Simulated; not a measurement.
# AcCl3: band edges against volume

Wanted: the band edges of AcCl3 over a range of volumes.

Method: DFT LDA, scalar-relativistic, plane waves, PAW.

The database entry behind the starting cell is an old determination (1948), so it need not match the best structure at ambient conditions.

## 1. The structure

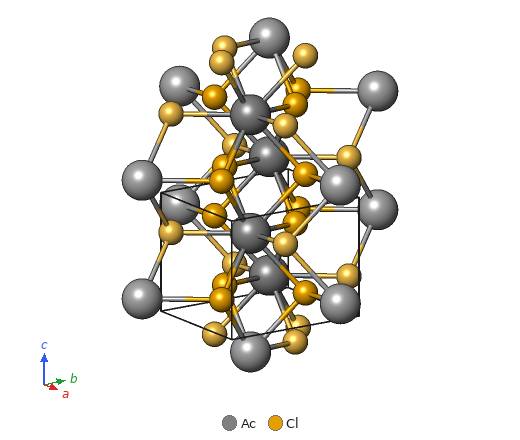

The cell as given, slightly off an axis (actinium grey, chlorine orange). 1×1×2 cells are drawn. Some periodic images of atoms are drawn too.

## 2. Run at the given cell

The cell keeps its given size, so that the results do not carry the functional's error in volume. The ions relax in it.

Contents of input.yaml:

```yaml
crystal:
  lattice:
    - [7.63, 0.0, 0.0]
    - [-3.815, 6.607774, 0.0]
    - [0.0, 0.0, 4.56]
  atoms:
    - { symbol: Ac, position: [0.333333, 0.666667, 0.25] }
    - { symbol: Ac, position: [0.666667, 0.333333, 0.75] }
    - { symbol: Cl, position: [0.375, 0.292, 0.25] }
    - { symbol: Cl, position: [0.083, 0.375, 0.75] }
    - { symbol: Cl, position: [0.708, 0.083, 0.25] }
    - { symbol: Cl, position: [0.625, 0.708, 0.75] }
    - { symbol: Cl, position: [0.917, 0.625, 0.25] }
    - { symbol: Cl, position: [0.292, 0.917, 0.75] }
kpoints:
  mp_grid: { grid: [6, 6, 6] }
hamiltonian:
  xc: lda
scf:
  occupations: { method: gaussian, width: 0.02 }
output:
  forces: true
  stress: true
  eigenvalues: true
  populations: true
relax:
  adjacent_minimum: "off"
  f_tol: 0.001
  max_steps: 60
```

Started as:

```console
$ dft run input.yaml --threads 4 --pin off --max-ram 9216MiB --backend cpu --events-out ev --progress --plain --runs-dir out
```

Numbers of over 12 decimals in the logs are rounded to 6 here.

The log of the run:

```text
Warning: the atoms were moved onto the symmetric positions of the space group found under crystal.symmetry.tolerance 1.0e-5 (fractional; no operation is sought that the atoms, as they stand in a round, miss by more than twice it, and no atom is moved by as much as it), and the run uses the moved positions. Before a round's move an operation carried an atom to 7.63e-6 Å from where it should land, the largest such dist [...]
Warning: output.stress: scf.convergence.dr2_threshold = 1e-9 eV (the default of a walk held to its f_tol) is looser than the 8e-10 eV advised for a printed stress (1e-10 eV for each atom of the cell: 8). What an SCF threshold leaves in a stress goes as its square root, and in the free energy as the threshold itself, and one threshold admits the most on a small cell: [figures from the program's tests cut] Every solve  [...]
Ac: projections on atomic orbitals take those of the free atom [Xe 4f14] 5d10 5f0 6s2 6p6 6d1 7s2, of charge +0.00 (hamiltonian.pseudopotentials.projection_atoms); the dataset's partial waves leave at most 8.6e-6 of an orbital's norm unspanned inside its sphere
Engine: dft, x86_64-unknown-linux-gnu
Pseudopotentials: kind: paw
Pseudopotential: Ac, paw, valence charge 21, recommended cutoff 590 eV (normal), Ac.paw
Pseudopotential: Cl, paw, valence charge 7, recommended cutoff 420 eV (normal), Cl.paw
Functional definition: SPW92
  exchange = slater_x
  correlation = pw_c
Crystal: 8 atoms, lattice volume = 229.903 Å³
Basis set: ecut = 590 eV, 7471 PW (Γ)
Bands: 51, of which v1, the nominal top of the filled ones, is band 42 counted from 1 (41 counted from 0)
Symmetry: 12 space group operations
Space group: P63/m (ITA 176), of the structure as read, at distance tolerance 6.1e-5 Å
k-points: 32 of 216
Non-local potential: Ac, projectors of the file, l = 0: 3, l = 1: 3, l = 2: 3, l = 3: 3
Non-local potential: Cl, projectors of the file, l = 0: 2, l = 1: 2, l = 2: 2
PAW form: soft (Blöchl's): semilocal exchange-correlation on the pseudo side does not see the compensation charge
PAW frozen core: Ac, regenerated for the run's functional, and the local potential with it (the file was generated under x = pbe(κ = 0.804, μ = 0.219515), c = pbe(β = 0.066725))
PAW frozen core: Cl, regenerated for the run's functional, and the local potential with it (the file was generated under x = pbe(κ = 0.804, μ = 0.219515), c = pbe(β = 0.066725))
PAW one-centre angular grid: Ac, 590 points (default); XC on 64 Gauss nodes
PAW one-centre angular grid: Cl, 110 points (default); XC on 64 Gauss nodes
Initial density: superposition of atomic densities (chi_scale 0.1, normalization cell, long waves kept (reshape's long-wave potential 0.08 eV rms))
Initial wavefunctions: pseudopotential atomic-orbital guess
Functional: x = slater, c = lda
SCF iter   1: F=—  HF=-37646.045344 eV  |F-HF|=—  |Δ(HF+E_count)|=         —  Δρ=7.53e-2  dr2=3.75e1  ethr=3.10e-3  ⟨swp⟩=18.5  Hψ=11869  notcnv=0
preconditioner: auto → Resta (q_TF=auto, 2.307 Å⁻¹)  ε∞=5.2  [insulator: Δε(μ)=2.067 eV  Ē_g=9.297 eV  σ=0.020 eV  W_gap=1.00  n_scr=44 (ndim 8)  ℏωp=19.0 eV  f_vac=0.073  D(μ)=0.00/eV (n_scr^D=0)  ε∞_Penn≈5.2]
SCF iter   2: F=—  HF=-37637.641755 eV  |F-HF|=—  |Δ(HF+E_count)|=    8.40e0  Δρ=1.89e-2  dr2=2.28e0  ethr=3.10e-3  ⟨swp⟩=9.2  Hψ=5938  notcnv=0  defer=126
SCF iter   3: F=—  HF=-37636.924278 eV  |F-HF|=—  |Δ(HF+E_count)|=   7.17e-1  Δρ=9.00e-3  dr2=4.98e-1  ethr=2.72e-3  ⟨swp⟩=6.9  Hψ=3104  notcnv=0  defer=119
SCF iter   4: F=—  HF=-37636.734079 eV  |F-HF|=—  |Δ(HF+E_count)|=   1.90e-1  Δρ=2.02e-3  dr2=1.78e-2  ethr=5.93e-4  ⟨swp⟩=7.4  Hψ=3788  notcnv=0  defer=132
SCF iter   5: F=—  HF=-37636.734466 eV  |F-HF|=—  |Δ(HF+E_count)|=   3.87e-4  Δρ=5.80e-4  dr2=1.65e-3  ethr=2.12e-5  ⟨swp⟩=6.2  Hψ=3132  notcnv=0  defer=138
SCF iter   6: F=—  HF=-37636.735178 eV  |F-HF|=—  |Δ(HF+E_count)|=   7.12e-4  Δρ=1.64e-4  dr2=1.78e-4  ethr=1.97e-6  ⟨swp⟩=3.5  Hψ=2404  notcnv=0  defer=119
SCF iter   7: F=—  HF=-37636.735295 eV  |F-HF|=—  |Δ(HF+E_count)|=   1.17e-4  Δρ=5.43e-5  dr2=1.02e-5  ethr=2.12e-7  ⟨swp⟩=2.5  Hψ=2303  notcnv=0  defer=114
SCF iter   8: F=—  HF=-37636.735407 eV  |F-HF|=—  |Δ(HF+E_count)|=   1.12e-4  Δρ=1.84e-5  dr2=1.13e-6  ethr=1.21e-8  ⟨swp⟩=2.3  Hψ=2584  notcnv=0  defer=111
SCF iter   9: F=-37636.735407 eV  HF=-37636.735407 eV  |F-HF|=2.89e-8  |Δ(HF+E_count)|=   6.25e-8  Δρ=3.73e-6  dr2=7.88e-8  ethr=1.19e-10  ⟨swp⟩=23.8  Hψ=13791  notcnv=0
SCF 1 converged in 9 iterations: F = -37636.735407 eV  dr2 = 7.88e-8
  greatest PAW one-centre occupation: 0.994 electrons in one spin orbital (limit 2), on the Ac atom at site 1 (counted from 0), in its partial waves of l = 2
relax step   1: F+E_penalty+E_count = -37636.73540663 eV  Δ(F+E_penalty+E_count) = +0.000e0 eV  max|allowed force component| = 5.186e-1 eV/Å  Δτ_max = 0.0000 Å  (9 SCF iters, dr2 threshold 1.00e-7 eV, accepted)
Initial density: handed on by an earlier stage of this run
Initial wavefunctions: those handed on with the density
iter 1 solved again at ethr=1.44e-4 eV; its pass at ethr=3.10e-3 eV (dr2=1.21e-1 eV) is discarded
SCF iter   1: F=—  HF=-37637.001102 eV  |F-HF|=—  |Δ(HF+E_count)|=         —  Δρ=6.56e-3  dr2=1.18e-1  ethr=1.44e-4  ⟨swp⟩=2.8  Hψ=5919  notcnv=0  defer=60
preconditioner: auto → Resta (q_TF=auto, 2.307 Å⁻¹)  ε∞=3.4  [insulator: Δε(μ)=4.931 eV  Ē_g=12.129 eV  σ=0.020 eV  W_gap=1.00  n_scr=44 (ndim 8)  ℏωp=19.0 eV  f_vac=0.131  D(μ)=0.00/eV (n_scr^D=0)  ε∞_Penn≈3.4]
SCF iter   2: F=—  HF=-37636.969440 eV  |F-HF|=—  |Δ(HF+E_count)|=   3.17e-2  Δρ=3.01e-3  dr2=2.07e-2  ethr=1.41e-4  ⟨swp⟩=2.3  Hψ=2367  notcnv=0  defer=60
SCF iter   3: F=—  HF=-37636.963684 eV  |F-HF|=—  |Δ(HF+E_count)|=   5.76e-3  Δρ=6.64e-4  dr2=1.12e-3  ethr=2.46e-5  ⟨swp⟩=3.8  Hψ=2674  notcnv=0  defer=60
SCF iter   4: F=—  HF=-37636.963655 eV  |F-HF|=—  |Δ(HF+E_count)|=   2.94e-5  Δρ=1.06e-4  dr2=6.10e-5  ethr=1.33e-6  ⟨swp⟩=2.6  Hψ=2628  notcnv=0  defer=60
SCF iter   5: F=-37636.963686 eV  HF=-37636.963683 eV  |F-HF|=3.54e-6  |Δ(HF+E_count)|=   2.79e-5  Δρ=3.41e-5  dr2=5.07e-6  ethr=2.00e-8  ⟨swp⟩=18.6  Hψ=8918  notcnv=0
SCF 2 converged in 5 iterations: F = -37636.963686 eV  dr2 = 5.07e-6
relax step   2: F+E_penalty+E_count = -37636.96368606 eV  Δ(F+E_penalty+E_count) = -2.283e-1 eV  max|allowed force component| = 9.136e-2 eV/Å  Δτ_max = 0.1692 Å  (5 SCF iters, dr2 threshold 1.68e-5 eV, accepted)
SCF iter   1: F=—  HF=-37636.970371 eV  |F-HF|=—  |Δ(HF+E_count)|=         —  Δρ=9.06e-4  dr2=2.14e-3  ethr=2.68e-5  ⟨swp⟩=5.0  Hψ=3919  notcnv=0  defer=62
preconditioner: auto → Resta (q_TF=auto, 2.307 Å⁻¹)  ε∞=3.4  [insulator: Δε(μ)=4.936 eV  Ē_g=12.144 eV  σ=0.020 eV  W_gap=1.00  n_scr=44 (ndim 8)  ℏωp=19.0 eV  f_vac=0.127  D(μ)=0.00/eV (n_scr^D=0)  ε∞_Penn≈3.4]
SCF iter   2: F=—  HF=-37636.969852 eV  |F-HF|=—  |Δ(HF+E_count)|=   5.19e-4  Δρ=4.20e-4  dr2=3.39e-4  ethr=2.54e-6  ⟨swp⟩=2.0  Hψ=2462  notcnv=0  defer=62
SCF iter   3: F=—  HF=-37636.969881 eV  |F-HF|=—  |Δ(HF+E_count)|=   2.88e-5  Δρ=9.92e-5  dr2=1.76e-5  ethr=4.03e-7  ⟨swp⟩=2.0  Hψ=2146  notcnv=0  defer=62
SCF iter   4: F=—  HF=-37636.969878 eV  |F-HF|=—  |Δ(HF+E_count)|=   2.63e-6  Δρ=1.34e-5  dr2=6.17e-7  ethr=2.10e-8  ⟨swp⟩=2.8  Hψ=2567  notcnv=0  defer=62
SCF iter   5: F=-37636.969878 eV  HF=-37636.969878 eV  |F-HF|=7.07e-9  |Δ(HF+E_count)|=   2.60e-8  Δρ=4.58e-6  dr2=1.15e-7  ethr=6.21e-10  ⟨swp⟩=16.1  Hψ=8114  notcnv=0
SCF 3 converged in 5 iterations: F = -37636.969878 eV  dr2 = 1.15e-7
relax step   3: F+E_penalty+E_count = -37636.96987840 eV  Δ(F+E_penalty+E_count) = -6.192e-3 eV  max|allowed force component| = 4.286e-3 eV/Å  Δτ_max = 0.0233 Å  (5 SCF iters, dr2 threshold 5.22e-7 eV, accepted)
[...]
relax step   4: F+E_penalty+E_count = -37636.96987842 eV  Δ(F+E_penalty+E_count) = -2.539e-8 eV  max|allowed force component| = 4.291e-3 eV/Å  Δτ_max = 0.0000 Å  (4 SCF iters, accepted)
SCF iter   1: F=—  HF=-37636.969773 eV  |F-HF|=—  |Δ(HF+E_count)|=         —  Δρ=3.41e-5  dr2=1.56e-6  ethr=4.07e-8  ⟨swp⟩=2.0  Hψ=3113  notcnv=0  defer=2
SCF iter   2: F=—  HF=-37636.969890 eV  |F-HF|=—  |Δ(HF+E_count)|=   1.18e-4  Δρ=1.91e-5  dr2=5.36e-7  ethr=1.86e-9  ⟨swp⟩=1.0  Hψ=1888  notcnv=0  defer=2
SCF iter   3: F=—  HF=-37636.969890 eV  |F-HF|=—  |Δ(HF+E_count)|=   9.77e-8  Δρ=1.53e-6  dr2=3.52e-9  ethr=6.38e-10  ⟨swp⟩=2.6  Hψ=2590  notcnv=0  defer=2
SCF iter   4: F=-37636.969890 eV  HF=-37636.969890 eV  |F-HF|=1.46e-11  |Δ(HF+E_count)|=  3.42e-10  Δρ=3.76e-7  dr2=3.78e-10  ethr=1.37e-12  ⟨swp⟩=11.3  Hψ=8301  notcnv=0
SCF 5 converged in 4 iterations: F = -37636.969890 eV  dr2 = 3.78e-10
relax step   5: F+E_penalty+E_count = -37636.96989037 eV  Δ(F+E_penalty+E_count) = -1.194e-5 eV  max|allowed force component| = 4.578e-5 eV/Å  Δτ_max = 0.0009 Å  (4 SCF iters, accepted)
SCF converged after 4 iterations
Free energy (F): -37636.969890 eV
Harris-Foulkes:  -37636.969890 eV  (|F-HF|=1.46e-11)
Internal energy: -37636.969890 eV  (E = F + TS)
E sigma→0 (E₀):  -37636.969890 eV
Fermi energy:    6.950965 eV
--- Per-component energies (eV) ---
  E_band       = -1549.950170
  E_kinetic    = 1762.649859
  E_local      = -10072.443374  (includes V_loc(G=0)·N_el)
  E_nonlocal   = 1457.465054
  E_hartree    = 3676.130078
  E_xc         = -1864.309974
  E_vxc        = -1181.986276  (∫ρ·V_xc dr)
  E_paw        = -26345.755809  (= ΣΔE_a)
  E_vpaw       = -867.897437  (= ΣTr[D̂ρ^β])
  E_aug_tail   = 0.001636  (compensation charges beyond the density's cutoff)
  E_ewald      = -6252.569505
  E_core_change = 1.862145  (= ΣΔE_core)
  E_smearing   = -0.000000  (= −TS)
  E_closure    = -0.000000  (closes the sum)
  Σ components = -37636.969890   (vs F -37636.969890, Δ=0.00e0)
--- Forces (eV/Å), atoms counted from 1 ---
  atom   1  Ac     0.00000000     0.00000000     0.00000000
  atom   2  Ac    -0.00000000    -0.00000000    -0.00000000
  atom   3  Cl     0.00003550     0.00003008     0.00000000
  atom   4  Cl    -0.00000830     0.00004578     0.00000000
  atom   5  Cl    -0.00004380     0.00001570     0.00000000
  atom   6  Cl    -0.00003550    -0.00003008     0.00000000
  atom   7  Cl     0.00000830    -0.00004578     0.00000000
  atom   8  Cl     0.00004380    -0.00001570    -0.00000000
  max |Σ_I F_I| component: 2.31e-18 eV/Å
--- Stress (GPa, compression-positive) ---
       -1.656315      -0.000000      -0.000000
        0.000000      -1.656315      -0.000000
       -0.000000      -0.000000      -2.382631
  P = ⅓ Tr σ = -1.8984 GPa (-18.984 kbar)
--- Band table (eV; the first three rows and the last of 32) ---
  k-point 0: bands = [... 38 lower, 4.0303, 4.3806, 4.4084, 4.4084, 9.4176, 10.0103, 10.0103, 10.1044, ... 5 higher]
  k-point 1: bands = [... 38 lower, 3.9893, 3.9936, 4.2845, 4.2845, 9.5744, 9.9660, 9.9660, 10.5537, ... 5 higher]
  k-point 2: bands = [... 38 lower, 3.8531, 3.8531, 4.1460, 4.1460, 9.9822, 10.1638, 10.1638, 10.6901, ... 5 higher]
  k-point 31: bands = [... 38 lower, 3.9653, 3.9653, 4.1893, 4.1893, 10.7111, 10.7111, 10.7854, 10.7854, ... 5 higher]
--- Relaxed structure (5 steps of the walk, 5 accepted, 0 SCFs on fresh bases) ---
  F+E_penalty+E_count = -37636.96989037 eV   max|allowed force component| = 4.578e-5 eV/Å
  atoms:
    - { symbol: Ac, position: [0.333333, 0.666667, 0.25] }
    - { symbol: Ac, position: [0.666667, 0.333333, 0.75] }
    - { symbol: Cl, position: [0.395624, 0.309279, 0.25] }
    - { symbol: Cl, position: [0.086345, 0.395624, 0.75] }
    - { symbol: Cl, position: [0.690721, 0.086345, 0.25] }
    - { symbol: Cl, position: [0.604376, 0.690721, 0.75] }
    - { symbol: Cl, position: [0.913655, 0.604376, 0.25] }
    - { symbol: Cl, position: [0.309279, 0.913655, 0.75] }
--- Löwdin populations: 8 sites ---
  site symbol       q [e]
     0     Ac     20.6022
     1     Ac     20.6022
     2     Cl      7.1089
     3     Cl      7.1089
     4     Cl      7.1089
     5     Cl      7.1089
     6     Cl      7.1089
     7     Cl      7.1089
  spilling = 0.001691 (of n_electrons = 84.000000)
```

Run time: 42 s. Hardware: 4 threads of Intel Xeon at 2.60GHz (Ice Lake), shared host; peak memory 1.4 GiB.

Step by step:

```tsv
step	energy less that of the first step (eV)	largest force component (eV/Å)
1	0.0000	0.5186
2	-0.2283	0.0914
3	-0.2345	0.0043
4	-0.2345	0.0043
5	-0.2345	0.0000
```

Forces are held to the 12 operations that the run works with; a distortion that breaks them can't arise in this run.

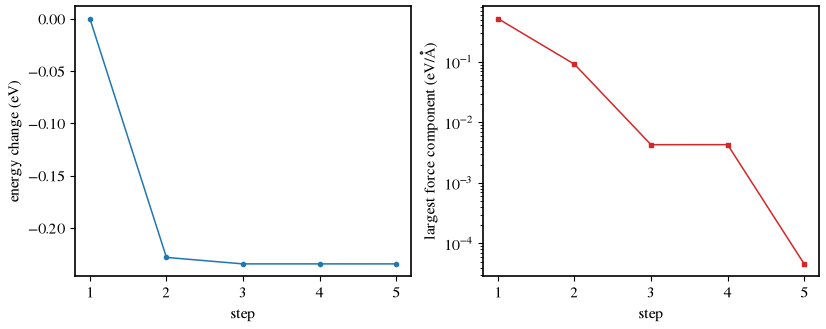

Energy and largest force along the relaxation.

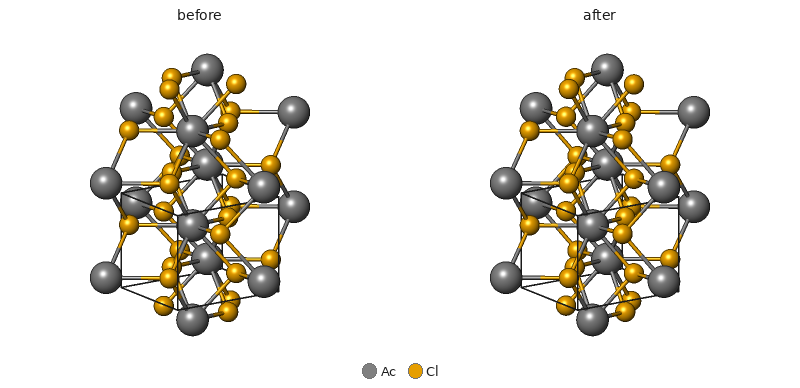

Before and after, at one scale.

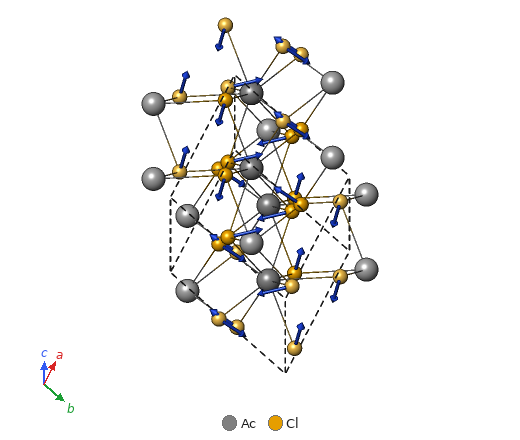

Displacements in the relaxation, exaggerated; the longest in the cell stands for 0.15 Å. 1×1×2 cells are drawn. Some periodic images of atoms are drawn too.

The atoms that moved most (Å):

```tsv
atom	dx	dy	dz	length
Cl6	-0.091	-0.114	0.000	0.146
Cl4	-0.053	0.136	0.000	0.146
Cl8	0.145	-0.022	0.000	0.146
Cl3	0.091	0.114	0.000	0.146
Cl7	0.053	-0.136	0.000	0.146
Cl5	-0.145	0.022	0.000	0.146
```

The relaxed structure:

```cif
data_structure
_symmetry_space_group_name_H-M 'P 1'
_symmetry_Int_Tables_number 1
_cell_length_a 7.6300
_cell_length_b 7.6300
_cell_length_c 4.5600
_cell_angle_alpha 90.000
_cell_angle_beta 90.000
_cell_angle_gamma 120.000
_cell_volume 229.90
loop_
_atom_site_label
_atom_site_type_symbol
_atom_site_fract_x
_atom_site_fract_y
_atom_site_fract_z
_atom_site_occupancy
Ac1 Ac 0.33333 0.66667 0.25000 1
Ac2 Ac 0.66667 0.33333 0.75000 1
Cl3 Cl 0.39562 0.30928 0.25000 1
Cl4 Cl 0.08635 0.39562 0.75000 1
Cl5 Cl 0.69072 0.08635 0.25000 1
Cl6 Cl 0.60438 0.69072 0.75000 1
Cl7 Cl 0.91365 0.60438 0.25000 1
Cl8 Cl 0.30928 0.91365 0.75000 1
```

This step gave:

- free energy: -37636.9699 eV
- pressure: -1.898 GPa
- energy per atom: -4704.6212 eV
- volume per atom: 28.74 Å³/atom
- VBM k: 0, -0.5, 0
- CBM k: 0, 0, 0
- gap on the ground-state mesh: 4.933 eV
- direct gap on the ground-state mesh: 5.009 eV

The relaxation ends 29 meV an atom lower, with a largest force component of 4.6e-5 eV/Å.

## 3. Effective masses

The curvature is taken from levels at small steps around each extremum, in 13 directions and at two step lengths.

Contents of input.yaml:

```yaml
crystal:
  lattice:
    - [7.6300000976, 0.0, 0.0]
    - [-3.8150000488, 6.6077739154, 0.0]
    - [0.0, 0.0, 4.56]
  atoms:
    - { symbol: Ac, position: [0.3333333333, 0.6666666667, 0.25] }
    - { symbol: Ac, position: [0.6666666667, 0.3333333333, 0.75] }
    - { symbol: Cl, position: [0.3956236281, 0.3092786032, 0.25] }
    - { symbol: Cl, position: [0.0863450249, 0.3956236281, 0.75] }
    - { symbol: Cl, position: [0.6907213968, 0.0863450249, 0.25] }
    - { symbol: Cl, position: [0.6043763719, 0.6907213968, 0.75] }
    - { symbol: Cl, position: [0.9136549751, 0.6043763719, 0.25] }
    - { symbol: Cl, position: [0.3092786032, 0.9136549751, 0.75] }
kpoints:
  mp_grid: { grid: [6, 6, 6] }
hamiltonian:
  xc: lda
scf:
  occupations: { method: gaussian, width: 0.01 }
  n_extra_bands: 14
output:
  eigenvalues: true
  eigenstates:
    kpoints:
      - [0.0, 0.0, 0.0]
      - [0.009714818, -0.004857409, 0.0]
      - [0.0, 0.008413279, 0.0]
      - [0.0, 0.0, 0.005805972]
      - [0.006869414, 0.00251438, 0.0]
      - [0.006869414, -0.009383793, 0.0]
      - [0.006869414, -0.003434707, 0.004105442]
      - [0.006869414, -0.003434707, -0.004105442]
      [... 98 more points cut here ...]
checkpoint:
  read: start.run
  write: ck
  compress: false
  write_wavefunctions: false
  write_every: 100000
```

The log of the run:

```text
[...]
Crystal: 8 atoms, lattice volume = 229.903 Å³
Basis set: ecut = 590 eV, 7471 PW (Γ)
Bands: 56, of which v1, the nominal top of the filled ones, is band 42 counted from 1 (41 counted from 0)
Symmetry: 12 space group operations
[...]
k-points: 32 of 216
[...]
SCF iter   1: F=—  HF=-37636.969772 eV  |F-HF|=—  |Δ(HF+E_count)|=         —  Δρ=6.87e-7  dr2=1.30e-9  ethr=1.40e-7  ⟨swp⟩=9.3  Hψ=18216  notcnv=0  defer=15
eigensolver tolerance schedule: the retry pair's looser diagonalisation over-reported the residual by 90318.65 of it (diagonalisation noise at an unbounded share of the residual, at the tolerance the schedule requests for it); recorded, not acted on — ethr = c·dr2/N_el stays at c = 1.0e-1
[...]
SCF iter   2: F=—  HF=-37636.969890 eV  |F-HF|=—  |Δ(HF+E_count)|=   1.19e-4  Δρ=4.21e-7  dr2=5.68e-10  ethr=1.55e-12  ⟨swp⟩=15.2  Hψ=10766  notcnv=0
SCF iter   3: F=-37636.969890 eV  HF=-37636.969890 eV  |F-HF|=8.73e-11  |Δ(HF+E_count)|=  8.73e-11  Δρ=2.47e-7  dr2=2.07e-10  ethr=1.00e-12  ⟨swp⟩=1.0  Hψ=3748  notcnv=0
SCF 1 converged in 3 iterations: F = -37636.969890 eV  dr2 = 2.07e-10
[...]
NSCF: frozen V_eff on 106 k-points
SCF converged after 3 iterations
Free energy (F): -37636.969890 eV
[...]
Internal energy: -37636.969890 eV  (E = F + TS)
E sigma→0 (E₀):  -37636.969890 eV
Fermi energy:    6.950930 eV
[...]
--- Band table (eV; the first three rows and the last of 32) ---
  k-point 0: bands = [... 38 lower, 4.0303, 4.3806, 4.4084, 4.4084, 9.4176, 10.0103, 10.0103, 10.1044, ... 10 higher]
  k-point 1: bands = [... 38 lower, 3.9893, 3.9936, 4.2845, 4.2845, 9.5744, 9.9660, 9.9660, 10.5537, ... 10 higher]
  k-point 2: bands = [... 38 lower, 3.8531, 3.8531, 4.1460, 4.1460, 9.9822, 10.1638, 10.1638, 10.6901, ... 10 higher]
  k-point 31: bands = [... 38 lower, 3.9653, 3.9653, 4.1893, 4.1893, 10.7111, 10.7111, 10.7854, 10.7854, ... 10 higher]
```

Wall time 33 s (4 threads); peak memory 1.9 GiB; 2.2 min of CPU time.

Reading the cycles: dr2 is the Hartree energy of the density residual (eV), the measure of convergence; HF is the Harris–Foulkes estimate of the energy, which meets the free energy F at convergence.

Numbers from this step:

* gap: 4.933 eV
* least direct gap at the extrema: 5.009 eV

Principal masses from central differences at 0.008 and 0.03 1/Å; none where several bands meet, where no mass tensor could be fitted or where the gap at the point is too small for a parabola. Band extrema:

```tsv
band	point	k1	k2	k3	valleys in the zone	degeneracy	E - E_VBM (eV)	direct gap there (eV)	m1 (m_e)	m2 (m_e)	m3 (m_e)	DOS mass of one valley (m_e)	conductivity mass (m_e)	non-parabolicity (1/eV)
conduction	Γ	0	0	0	1	1	4.933	5.009	0.788	0.788	1.17	0.899	0.884	-
valence	M	0	-0.5	0	3	1	0	5.234	1.07	1.51	2.98	1.69	1.55	-
```

Cartesian directions of the cell. Directional masses, by row:

```tsv
band	point	branch from the edge	offset from the edge (eV)	m along 100 (m_e)	m along 010 (m_e)	m along 001 (m_e)	m along 110 (m_e)	m along 101 (m_e)	m along 011 (m_e)	m along 111 (m_e)
conduction	Γ	1	0	0.788	0.788	1.17	0.788	0.942	0.942	0.884
valence	M	1	0	1.15	2.52	1.51	1.22	1.31	1.88	1.3
```

Band alignment, in eV, zero at the valence-band maximum:

```tsv
	energy (eV)
conduction Γ	4.93
valence M	0.00
```

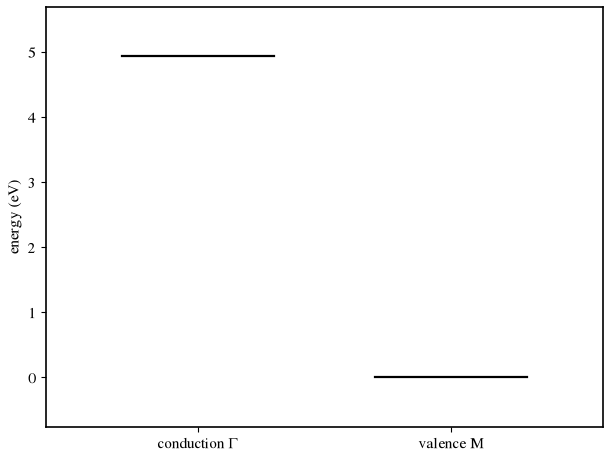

Band alignment.

The refined gap is 4.933 eV, within a few meV of the value on the ground-state mesh. Spin–orbit coupling is left out, and with these heavy atoms it can move the edges and change the masses.

(Part 1 of 3 ends here.)

[Launcher and loader lines and one remark on files are left out of these logs.]

[Logs are printed without paths, hosts, clocks, repeated set-up lines and the standing remarks that a program may print on its own settings, such as how far it seeks lower states.]

[Hosts, paths, dates, database ids (printed as entryN), source tags and the programs' standing remarks are cut or masked in the printed files.]
